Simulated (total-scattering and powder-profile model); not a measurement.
# Lines and peaks in the powder pattern of BaZn₂As₂

BaZn₂As₂ (space group I4/mmm, No. 139), with a = 4.108 Å and c = 13.622 Å (computed by DFT). The scan is simulated, not measured: kinematic lines for Cu Kα₁ radiation, an instrument's peak width, crystallites of 60 nm and a microstrain of 0.02 %, a background and counting noise; each point is the mean of five steps.

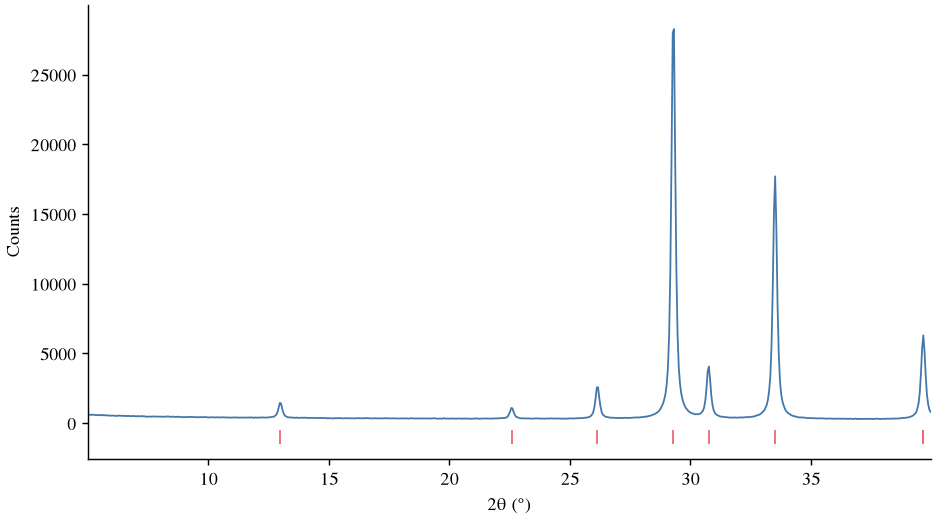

The ticks mark the lines that reach 0.4 % of the strongest; all six that reach 3 % of the strongest form maxima of their own. The highest peak, at 29.30°, is (103) with d = 3.046 Å.

Wall times in the study that this comes from, which may hold more runs than are used here (pymatgen, X-ray powder pattern, BaZn2As2): 2 runs, 1.4 s each, on 1 thread of Arm Neoverse V2, shared host.
